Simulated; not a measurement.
# Band structure of CuI by LDA, PBEsol and PBEsol+U

Marshite (CuI) (space group F4̄3m, No. 216); a = 6.063 Å. The same cell and path were run with LDA, PBEsol and PBEsol+U. Each set has its zero at its own valence-band top.

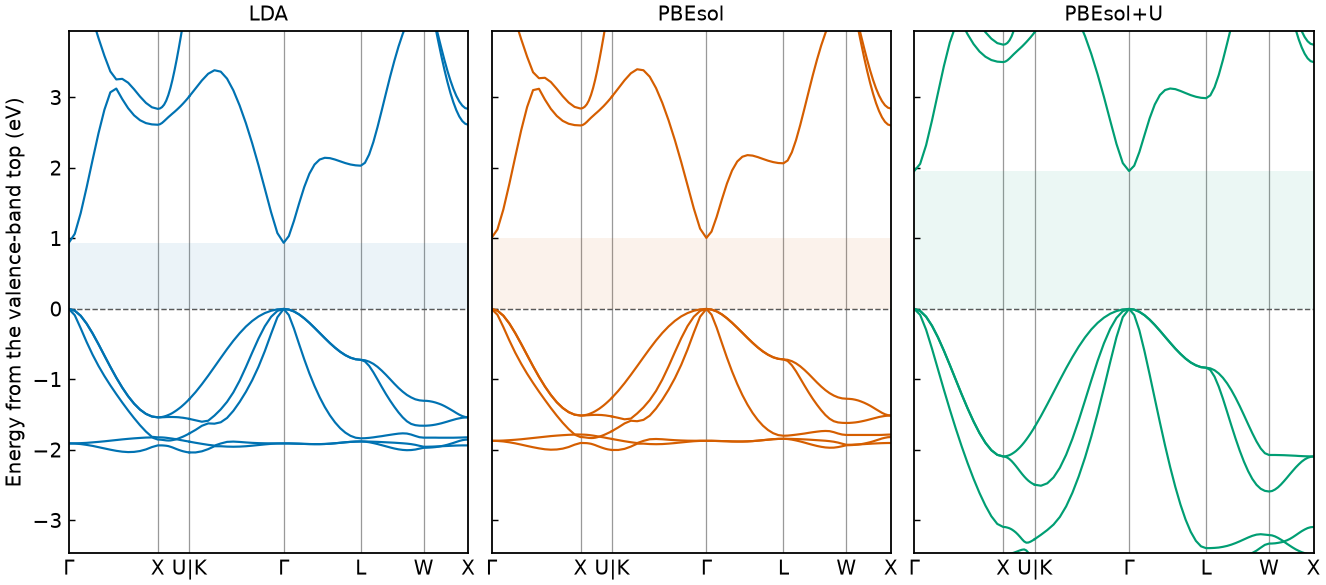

| functional | gap on the path (eV) | smallest vertical gap (eV) | valence top | conduction bottom |
| --- | --- | --- | --- | --- |
| LDA | 0.94 | 0.94 | Γ | Γ |
| PBEsol | 1.01 | 1.01 | Γ | Γ |
| PBEsol+U | 1.96 | 1.96 | Γ | Γ |

PBEsol+U gives the widest gap on this path, 1.96 eV, and LDA the narrowest, 0.94 eV: 1.02 eV apart. Both band edges stay at the same points. Spin–orbit coupling is left out; with I in the crystal it would split and shift some of these bands, gaps included.

Values given without a source come from calculations.

What the underlying runs cost (SCF, bands and DOS, CuI, 2 atoms, k-mesh 8×8×8, cutoff 420 eV, dense mesh 14×14×14), all on 4 threads of Arm Neoverse N1, shared host:

| level | wall time |
| --- | --- |
| PBEsol | 11 s |
| PBEsol+U | 12 s |
| LDA | 11 s |
